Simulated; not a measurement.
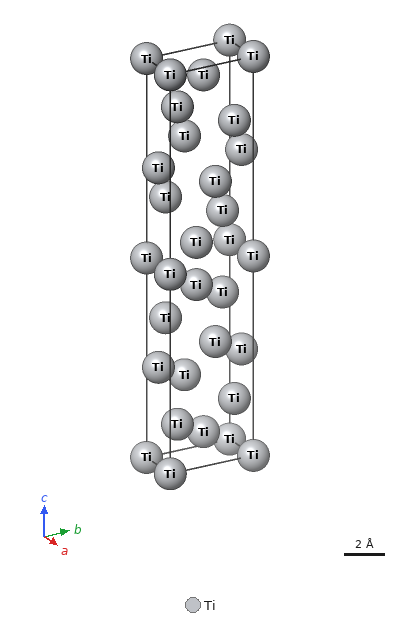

*The starting structure (spheres-only view of the cell of the calculation, seen slightly off an axis). An atom can appear more than once, as a periodic image.*

Geometry relaxation, with input and output: Ti (part 1 of 3)

System: Ti (interface cell, 20 atoms in the cell).
Method: DFT PBE, scalar-relativistic, plane waves, PAW, no spin polarisation.

The structure derives from an entry of the Crystallography Open Database. It belongs to a series of runs on one base structure; here: symmetric tilt boundary Sigma 5 (3 1 0), mirror on a plane, shift [0, 0].

Input:
```yaml
crystal:
  lattice:
    - [3.255505526, 0.0, 0.0]
    - [-1.627752763, 5.1474061987, 0.0]
    - [0.0, 0.0, 20.8896247948]
  atoms:
    - { symbol: Ti, position: [0.0, 0.0, 0.0] }
    - { symbol: Ti, position: [0.3, 0.6, 0.0492819402] }
    - { symbol: Ti, position: [0.2, 0.4, 0.1971277608] }
    - { symbol: Ti, position: [0.1, 0.2, 0.3449735813] }
    - { symbol: Ti, position: [0.4, 0.8, 0.3942555215] }
    - { symbol: Ti, position: [0.6, 0.2, 0.0985638804] }
    - { symbol: Ti, position: [0.9, 0.8, 0.1478458206] }
    - { symbol: Ti, position: [0.5, 0.0, 0.246409701] }
    - { symbol: Ti, position: [0.8, 0.6, 0.2956916411] }
    - { symbol: Ti, position: [0.7, 0.4, 0.4435374617] }
    - { symbol: Ti, position: [0.3, 0.6, 0.9435374617] }
    - { symbol: Ti, position: [0.2, 0.4, 0.7956916411] }
    - { symbol: Ti, position: [0.1, 0.2, 0.6478458206] }
    - { symbol: Ti, position: [0.4, 0.8, 0.5985638804] }
    - { symbol: Ti, position: [0.6, 0.2, 0.8942555215] }
    - { symbol: Ti, position: [0.9, 0.8, 0.8449735813] }
    - { symbol: Ti, position: [0.5, 0.0, 0.746409701] }
    - { symbol: Ti, position: [0.8, 0.6, 0.6971277608] }
    - { symbol: Ti, position: [0.7, 0.4, 0.5492819402] }
    - { symbol: Ti, position: [1.0, 1.0, 0.5] }
basis:
  ecutwfc: 420
kpoints:
  mp_grid: { grid: [12, 12, 2] }
hamiltonian:
  xc: pbe
scf:
  occupations: { method: gaussian, width: 0.1 }
output:
  forces: true
  stress: true
  eigenvalues: true
  populations: true
  write_density: true
  write_potential: true
  elf: true
  volumetric_format: npy
relax:
  adjacent_minimum: "off"
  f_tol: 0.02
  max_steps: 60
  cell: { fix: [a, b, alpha, beta, gamma], stress_tol: 0.1 }
```

Run on 4 threads of AMD EPYC (Zen 5), 32 GiB of memory available, shared host.

Run as:
```bash
dft run input.yaml --threads 4 --pin off --max-ram 11264MiB --backend cpu --events-out ev --progress --plain --runs-dir out
```

Output:
```
Engine: dft, x86_64-unknown-linux-gnu
Pseudopotentials: kind: paw
Pseudopotential: Ti, paw, valence charge 12, recommended cutoff 420 eV (normal), Ti.paw
Functional definition: PBE
  parameter kappa = 0.804
  parameter beta = 0.06672455060314922
  exchange = pbe_x(kappa = kappa, mu = beta*pi^2/3)
  correlation = pbe_c(beta = beta)
Crystal: 20 atoms, lattice volume = 350.056 Å³
Basis set: ecut = 420 eV, 6821 PW (Γ), exchange–correlation on 48×80×288 points (8 copies of the dense FFT grid, shifted against one another)
Bands: 144, of which v1, the nominal top of the filled ones, is band 120 counted from 1 (119 counted from 0)
Symmetry: 4 space group operations
Space group: Cmc21 (ITA 36), of the structure as read, at distance tolerance 7.0e-5 Å
k-points: 86 of 288
Non-local potential: Ti, projectors of the file, l = 0: 3, l = 1: 2, l = 2: 3, l = 3: 1
PAW form: soft (Blöchl's): semilocal exchange-correlation on the pseudo side does not see the compensation charge
PAW one-centre angular grid: Ti, 590 points (default); XC on 64 Gauss nodes
Initial density: superposition of atomic densities (neutral atoms: chi_scale 0, normalization atom), corrected by the library's trained network
Initial wavefunctions: pseudopotential atomic-orbital guess
Functional: x = pbe(κ = 0.804, μ = 0.2195149727645171), c = pbe(β = 0.06672455060314922)
SCF iter   1: F=—  HF=-49989.282617 eV  |F-HF|=—  |Δ(HF+E_count)|=         —  Δρ=1.11e-2  dr2=3.38e0  ethr=1.77e-3  ⟨swp⟩=7.8  Hψ=52542  notcnv=0
preconditioner: auto → Kerker (q_TF=auto, 2.562 Å⁻¹)  [metal: Δε(μ)=0.000 eV  Ē_g=2.176 eV  σ=0.100 eV  W_gap=0.00  n_scr=100 (ndim 8)  ℏωp=17.8 eV  f_vac=0.000  D(μ)=45.80/eV (n_scr^D=684)]
SCF iter   2: F=—  HF=-49989.233734 eV  |F-HF|=—  |Δ(HF+E_count)|=   4.89e-2  Δρ=5.38e-3  dr2=7.28e-1  ethr=1.41e-3  ⟨swp⟩=1.0  Hψ=14276  notcnv=0  defer=1
SCF iter   3: F=—  HF=-49989.218255 eV  |F-HF|=—  |Δ(HF+E_count)|=   1.55e-2  Δρ=1.16e-3  dr2=8.77e-3  ethr=3.03e-4  ⟨swp⟩=1.0  Hψ=11857  notcnv=0  defer=9
SCF iter   4: F=—  HF=-49989.217686 eV  |F-HF|=—  |Δ(HF+E_count)|=   5.69e-4  Δρ=4.44e-4  dr2=7.77e-4  ethr=3.65e-6  ⟨swp⟩=2.0  Hψ=13673  notcnv=0  defer=9
SCF iter   5: F=—  HF=-49989.217591 eV  |F-HF|=—  |Δ(HF+E_count)|=   9.53e-5  Δρ=1.24e-4  dr2=1.71e-4  ethr=3.24e-7  ⟨swp⟩=2.1  Hψ=15966  notcnv=0  defer=9
SCF iter   6: F=—  HF=-49989.217573 eV  |F-HF|=—  |Δ(HF+E_count)|=   1.75e-5  Δρ=3.95e-5  dr2=1.45e-5  ethr=7.11e-8  ⟨swp⟩=1.1  Hψ=11864  notcnv=0  defer=9
SCF iter   7: F=—  HF=-49989.218000 eV  |F-HF|=—  |Δ(HF+E_count)|=   4.27e-4  Δρ=1.70e-5  dr2=1.84e-6  ethr=6.06e-9  ⟨swp⟩=2.0  Hψ=20812  notcnv=0  defer=60
SCF iter   8: F=—  HF=-49989.218000 eV  |F-HF|=—  |Δ(HF+E_count)|=   1.58e-7  Δρ=4.76e-6  dr2=1.22e-7  ethr=7.69e-10  ⟨swp⟩=2.0  Hψ=14714  notcnv=0  defer=61
SCF iter   9: F=-49989.218000 eV  HF=-49989.218000 eV  |F-HF|=1.72e-8  |Δ(HF+E_count)|=   1.25e-8  Δρ=1.58e-6  dr2=1.92e-8  ethr=4.17e-11  ⟨swp⟩=14.4  Hψ=69070  notcnv=0
SCF 1 converged in 9 iterations: F = -49989.218000 eV  dr2 = 1.92e-8
  greatest PAW one-centre occupation: 0.999 electrons in one spin orbital (limit 2), on the Ti atom at site 19 (counted from 0), in its partial waves of l = 0
relax step   1: F+E_penalty+E_count = -49989.21800008 eV  Δ(F+E_penalty+E_count) = +0.000e0 eV  max|allowed force component| = 1.219e0 eV/Å  Δτ_max = 0.0000 Å  P = -0.512 GPa  Ω = 350.056 Å³  fix = [a, b, alpha, beta, gamma]  reactions: a -1.662, b -0.932 GPa; gamma -0.231 GPa/rad  (9 SCF iters, dr2 threshold 1.00e-7 eV, accepted)
Crystal: 20 atoms, lattice volume = 347.060 Å³
Basis set: ecut = 420 eV, 6753 PW (Γ), exchange–correlation on 48×80×288 points (8 copies of the dense FFT grid, shifted against one another)
Initial density: handed on by an earlier stage of this run
Initial wavefunctions: those handed on with the density
SCF iter   1: F=—  HF=-49989.959341 eV  |F-HF|=—  |Δ(HF+E_count)|=         —  Δρ=2.76e-2  dr2=2.06e1  ethr=3.10e-3  ⟨swp⟩=10.6  Hψ=49266  notcnv=0
preconditioner: auto → Kerker (q_TF=auto, 2.566 Å⁻¹)  [metal: Δε(μ)=0.002 eV  Ē_g=2.211 eV  σ=0.100 eV  W_gap=0.01  n_scr=100 (ndim 8)  ℏωp=17.8 eV  f_vac=0.000  D(μ)=44.34/eV (n_scr^D=666)]
SCF iter   2: F=—  HF=-49989.529356 eV  |F-HF|=—  |Δ(HF+E_count)|=   4.30e-1  Δρ=1.05e-2  dr2=2.98e0  ethr=3.10e-3  ⟨swp⟩=1.1  Hψ=14314  notcnv=0  defer=90
SCF iter   3: F=—  HF=-49989.449518 eV  |F-HF|=—  |Δ(HF+E_count)|=   7.98e-2  Δρ=1.89e-3  dr2=1.58e-2  ethr=1.24e-3  ⟨swp⟩=1.3  Hψ=11980  notcnv=0  defer=534
SCF iter   4: F=—  HF=-49989.448607 eV  |F-HF|=—  |Δ(HF+E_count)|=   9.11e-4  Δρ=5.97e-4  dr2=1.79e-3  ethr=6.59e-6  ⟨swp⟩=2.0  Hψ=15271  notcnv=0  defer=548
SCF iter   5: F=—  HF=-49989.448745 eV  |F-HF|=—  |Δ(HF+E_count)|=   1.38e-4  Δρ=1.62e-4  dr2=2.07e-4  ethr=7.48e-7  ⟨swp⟩=2.0  Hψ=15632  notcnv=0  defer=550
SCF iter   6: F=—  HF=-49989.448732 eV  |F-HF|=—  |Δ(HF+E_count)|=   1.37e-5  Δρ=4.87e-5  dr2=1.75e-5  ethr=8.63e-8  ⟨swp⟩=2.0  Hψ=14331  notcnv=0  defer=550
SCF iter   7: F=—  HF=-49989.448730 eV  |F-HF|=—  |Δ(HF+E_count)|=   1.58e-6  Δρ=1.97e-5  dr2=2.55e-6  ethr=8.33e-10  ⟨swp⟩=17.6  Hψ=104079  notcnv=0
SCF iter   8: F=-49989.448730 eV  HF=-49989.448730 eV  |F-HF|=2.87e-7  |Δ(HF+E_count)|=   2.61e-7  Δρ=7.03e-6  dr2=3.51e-7  ethr=8.33e-10  ⟨swp⟩=8.9  Hψ=85094  notcnv=0
SCF 2 converged in 8 iterations: F = -49989.448730 eV  dr2 = 3.51e-7
  Residual-converged pass: ⟨swp⟩=1.0  Hψ=12729  notcnv=0  max |occ|·‖R‖ = 7.1e-9 eV (tolerance 1.0e-8 eV)  dr2=3.51e-7  dr2_onsite=1.96e-8  max |Δocc| = 6.7e-11
relax step   2: F+E_penalty+E_count = -49989.44872960 eV  Δ(F+E_penalty+E_count) = -2.307e-1 eV  max|allowed force component| = 8.750e-1 eV/Å  Δτ_max = 0.1778 Å  P = +0.435 GPa  Ω = 347.060 Å³  energy of the carried Pulay correction = +3.006e-4 eV  fix = [a, b, alpha, beta, gamma]  reactions: a -0.726, b -0.397 GPa; gamma -0.104 GPa/rad  (8 SCF iters, dr2 threshold 2.00e-6 eV, accepted)
[... from here on the SCF iterations and repeated set-up lines of each step are left out, up to the last step ...]
SCF 3 converged in 8 iterations: F = -49990.033140 eV  dr2 = 1.20e-6
relax step   3: F+E_penalty+E_count = -49990.03314019 eV  Δ(F+E_penalty+E_count) = -5.844e-1 eV  max|allowed force component| = 5.214e-1 eV/Å  Δτ_max = 0.2000 Å  P = -0.408 GPa  Ω = 352.793 Å³  energy of the carried Pulay correction = -2.724e-4 eV  fix = [a, b, alpha, beta, gamma]  reactions: a -1.322, b -1.687 GPa; gamma +0.115 GPa/rad  (8 SCF iters, dr2 threshold 2.00e-6 eV, accepted)
SCF 4 converged in 8 iterations: F = -49989.989060 eV  dr2 = 1.11e-6
relax step   4: F+E_penalty+E_count = -49989.98906000 eV  Δ(F+E_penalty+E_count) = +4.408e-2 eV  max|allowed force component| = 1.060e0 eV/Å  Δτ_max = 0.1952 Å  P = -0.960 GPa  Ω = 359.207 Å³  energy of the carried Pulay correction = -9.024e-4 eV  fix = [a, b, alpha, beta, gamma]  (8 SCF iters, dr2 threshold 2.00e-6 eV, rejected (line search))
SCF 5 converged in 11 iterations: F = -49990.296125 eV  dr2 = 3.10e-10
relax step   5: F+E_penalty+E_count = -49990.29612523 eV  Δ(F+E_penalty+E_count) = -2.630e-1 eV  max|allowed force component| = 7.649e-1 eV/Å  Δτ_max = 0.0976 Å  P = -0.964 GPa  Ω = 355.354 Å³  energy of the carried Pulay correction = -5.253e-4 eV  fix = [a, b, alpha, beta, gamma]  reactions: a -1.968, b -2.141 GPa; gamma +0.055 GPa/rad  (11 SCF iters, accepted)
SCF 6 converged in 7 iterations: F = -49990.565058 eV  dr2 = 3.18e-7
relax step   6: F+E_penalty+E_count = -49990.56505779 eV  Δ(F+E_penalty+E_count) = -2.689e-1 eV  max|allowed force component| = 9.366e-1 eV/Å  Δτ_max = 0.0967 Å  P = -1.370 GPa  Ω = 357.081 Å³  energy of the carried Pulay correction = -6.948e-4 eV  fix = [a, b, alpha, beta, gamma]  reactions: a -2.757, b -2.356 GPa; gamma -0.127 GPa/rad  (7 SCF iters, dr2 threshold 2.00e-6 eV, accepted)
SCF 7 converged in 7 iterations: F = -49990.887808 eV  dr2 = 1.91e-6
relax step   7: F+E_penalty+E_count = -49990.88780781 eV  Δ(F+E_penalty+E_count) = -3.228e-1 eV  max|allowed force component| = 9.413e-1 eV/Å  Δτ_max = 0.1483 Å  P = -1.911 GPa  Ω = 358.478 Å³  energy of the carried Pulay correction = -8.314e-4 eV  fix = [a, b, alpha, beta, gamma]  reactions: a -3.887, b -2.511 GPa; gamma -0.435 GPa/rad  (7 SCF iters, dr2 threshold 2.00e-6 eV, accepted)
SCF 8 converged in 7 iterations: F = -49991.230151 eV  dr2 = 1.95e-6
relax step   8: F+E_penalty+E_count = -49991.23015075 eV  Δ(F+E_penalty+E_count) = -3.423e-1 eV  max|allowed force component| = 5.797e-1 eV/Å  Δτ_max = 0.1948 Å  P = -2.402 GPa  Ω = 359.342 Å³  energy of the carried Pulay correction = -9.156e-4 eV  fix = [a, b, alpha, beta, gamma]  reactions: a -5.178, b -2.557 GPa; gamma -0.829 GPa/rad  (7 SCF iters, dr2 threshold 2.00e-6 eV, accepted)
SCF 9 converged in 7 iterations: F = -49991.512607 eV  dr2 = 1.14e-6
relax step   9: F+E_penalty+E_count = -49991.51260708 eV  Δ(F+E_penalty+E_count) = -2.825e-1 eV  max|allowed force component| = 3.580e-1 eV/Å  Δτ_max = 0.2000 Å  P = -3.889 GPa  Ω = 364.403 Å³  energy of the carried Pulay correction = -1.405e-3 eV  fix = [a, b, alpha, beta, gamma]  reactions: a -6.775, b -3.172 GPa; gamma -1.139 GPa/rad  (7 SCF iters, dr2 threshold 2.00e-6 eV, accepted)
SCF 10 converged in 7 iterations: F = -49991.756358 eV  dr2 = 1.28e-6
relax step  10: F+E_penalty+E_count = -49991.75635758 eV  Δ(F+E_penalty+E_count) = -2.438e-1 eV  max|allowed force component| = 1.631e-1 eV/Å  Δτ_max = 0.2000 Å  P = -3.107 GPa  Ω = 360.272 Å³  energy of the carried Pulay correction = -1.006e-3 eV  fix = [a, b, alpha, beta, gamma]  reactions: a -6.099, b -2.593 GPa; gamma -1.108 GPa/rad  (7 SCF iters, dr2 threshold 2.00e-6 eV, accepted)
SCF 11 converged in 7 iterations: F = -49991.808985 eV  dr2 = 6.99e-7
relax step  11: F+E_penalty+E_count = -49991.80898503 eV  Δ(F+E_penalty+E_count) = -5.263e-2 eV  max|allowed force component| = 1.058e-1 eV/Å  Δτ_max = 0.1347 Å  P = -2.498 GPa  Ω = 357.684 Å³  energy of the carried Pulay correction = -7.538e-4 eV  fix = [a, b, alpha, beta, gamma]  reactions: a -5.524, b -2.183 GPa; gamma -1.057 GPa/rad  (7 SCF iters, dr2 threshold 1.66e-6 eV, accepted)
SCF 12 converged in 6 iterations: F = -49991.811271 eV  dr2 = 5.87e-7
relax step  12: F+E_penalty+E_count = -49991.81127131 eV  Δ(F+E_penalty+E_count) = -2.286e-3 eV  max|allowed force component| = 5.147e-2 eV/Å  Δτ_max = 0.0260 Å  P = -2.664 GPa  Ω = 358.340 Å³  energy of the carried Pulay correction = -8.179e-4 eV  fix = [a, b, alpha, beta, gamma]  reactions: a -5.613, b -2.295 GPa; gamma -1.049 GPa/rad  (6 SCF iters, dr2 threshold 6.99e-7 eV, accepted)
SCF 13 converged in 6 iterations: F = -49991.812253 eV  dr2 = 1.42e-7
relax step  13: F+E_penalty+E_count = -49991.81225314 eV  Δ(F+E_penalty+E_count) = -9.818e-4 eV  max|allowed force component| = 1.161e-2 eV/Å  Δτ_max = 0.0129 Å  P = -2.609 GPa  Ω = 358.114 Å³  energy of the carried Pulay correction = -7.958e-4 eV  fix = [a, b, alpha, beta, gamma]  reactions: a -5.596, b -2.245 GPa; gamma -1.060 GPa/rad  (6 SCF iters, dr2 threshold 1.66e-7 eV, accepted)
Initial wavefunctions: pseudopotential atomic-orbital guess (no wavefunctions were taken with the density)
iter 1 solved again at ethr=8.55e-7 eV; its pass at ethr=3.10e-3 eV (dr2=2.05e-3 eV) is discarded
SCF iter   1: F=—  HF=-49991.812302 eV  |F-HF|=—  |Δ(HF+E_count)|=         —  Δρ=1.97e-4  dr2=3.15e-6  ethr=8.55e-7  ⟨swp⟩=3.8  Hψ=76943  notcnv=0
eigensolver tolerance schedule: the retry pair's looser diagonalisation over-reported the residual by 650.80 of it (diagonalisation noise at 0.22 of the residual, at the tolerance the schedule requests for it); recorded, not acted on — ethr = c·dr2/N_el stays at c = 1.0e-1
preconditioner: auto → Kerker (q_TF=auto, 2.552 Å⁻¹)  [metal: Δε(μ)=0.002 eV  Ē_g=2.267 eV  σ=0.100 eV  W_gap=0.01  n_scr=100 (ndim 8)  ℏωp=17.6 eV  f_vac=0.000  D(μ)=28.71/eV (n_scr^D=322)]
SCF iter   2: F=—  HF=-49991.812836 eV  |F-HF|=—  |Δ(HF+E_count)|=   5.34e-4  Δρ=9.99e-5  dr2=8.18e-7  ethr=1.31e-9  ⟨swp⟩=2.3  Hψ=19093  notcnv=0
SCF iter   3: F=—  HF=-49991.812923 eV  |F-HF|=—  |Δ(HF+E_count)|=   8.73e-5  Δρ=1.46e-6  dr2=7.93e-9  ethr=3.41e-10  ⟨swp⟩=1.2  Hψ=12425  notcnv=0
SCF iter   4: F=—  HF=-49991.812923 eV  |F-HF|=—  |Δ(HF+E_count)|=   4.51e-9  Δρ=5.53e-7  dr2=1.62e-9  ethr=3.30e-12  ⟨swp⟩=2.1  Hψ=15838  notcnv=0
iter 5 did not close the SCF: its close was put off for the readings that it lacked (scf_convergence_deferred on its scf_iter line)
SCF iter   5: F=-49991.812923 eV  HF=-49991.812923 eV  |F-HF|=5.82e-11  |Δ(HF+E_count)|=  1.16e-10  Δρ=1.62e-7  dr2=1.45e-10  ethr=1.00e-12  ⟨swp⟩=2.1  Hψ=14553  notcnv=0
SCF iter   6: F=-49991.812923 eV  HF=-49991.812923 eV  |F-HF|=1.46e-11  |Δ(HF+E_count)|=  1.46e-11  Δρ=5.30e-8  dr2=1.68e-11  ethr=1.00e-12  ⟨swp⟩=5.1  Hψ=51117  notcnv=0
SCF 14 converged in 6 iterations: F = -49991.812923 eV  dr2 = 1.68e-11
relax step  14: F+E_penalty+E_count = -49991.81292313 eV  Δ(F+E_penalty+E_count) = -6.700e-4 eV  max|allowed force component| = 1.166e-2 eV/Å  Δτ_max = 0.0000 Å  P = -2.611 GPa  Ω = 358.114 Å³  fix = [a, b, alpha, beta, gamma]  reactions: a -5.599, b -2.248 GPa; gamma -1.060 GPa/rad  stress off target by 1.36e-2 GPa on what of the cell is left free  SCF on the basis re-selected at this cell (its energy is not comparable with the rows above)  (6 SCF iters)
```

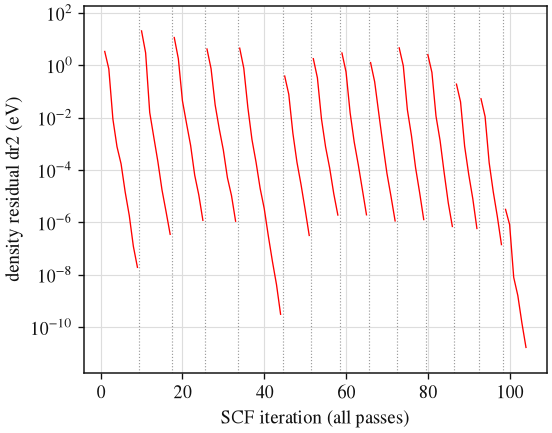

*Convergence of the self-consistent field: density residual dr2 against the SCF iteration. The dotted lines part the SCF passes of the relaxation: geometry steps, rejected trials and re-solves on a re-selected basis.*

The 14 passes take 6 to 11 iterations each, 104 in all.

Cost: the PBE cell relaxation behind this (20 atoms in its input) needed 14 min of wall time on 4 threads of AMD EPYC 9R45 (Zen 5). The machine was shared, so the time is rough. The program was a development build.
